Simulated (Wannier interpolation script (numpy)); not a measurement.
# YSb under strain: spin Hall conductivity

YSb, cubic, space group Fm3̄m (No. 225); a = 6.190 Å. The run is a PBE calculation with spin–orbit coupling in the unnamed code; Wannier functions (4 × 4 × 4 k-points) carry it to the 88 × 88 × 88 points of the sum, with Fermi occupations at 100 K. Here σ^z_xy means spin along z carried along x by a field along y, in units of (ħ/e) S/cm; papers that use ħ/2e print twice the number. The other runs stretch or squeeze this cell along z and keep its volume.

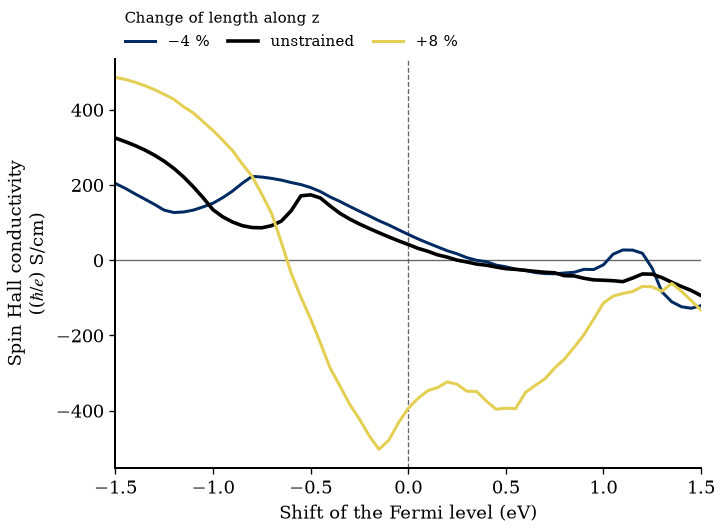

| change of length along z | spin Hall conductivity σ^z_xy at the Fermi level ((ħ/e) S/cm) |
| --- | --- |
| −4 % | 68 |
| unstrained | 42 |
| +8 % | −394 |

At the Fermi level the spin Hall conductivity σ^z_xy falls steadily from 68 to −394 (ħ/e) S/cm as the cell goes from squeezed to stretched along z. Each curve has its own Fermi level as zero. The sums over the strained cells run over 60 × 60 × 60 or 72 × 72 × 72 points. The sum holds the intrinsic contribution only, without scattering.

Measured cost of the runs behind these results (Wannier interpolation script, PBE, spin-orbit, YSb, 2 atoms, k-mesh 4×4×4, cutoff 420 eV), all on 2 threads of Arm Neoverse V1, shared host:

| run | wall time |
| --- | --- |
| sums over meshes up to 88×88×88 | 51 s |
| sums over meshes up to 72×72×72 | 53 s |
| sums over meshes up to 60×60×60 | 36 s |

Each time is that of one step. Some steps read the files of earlier runs, which need not all be listed here.
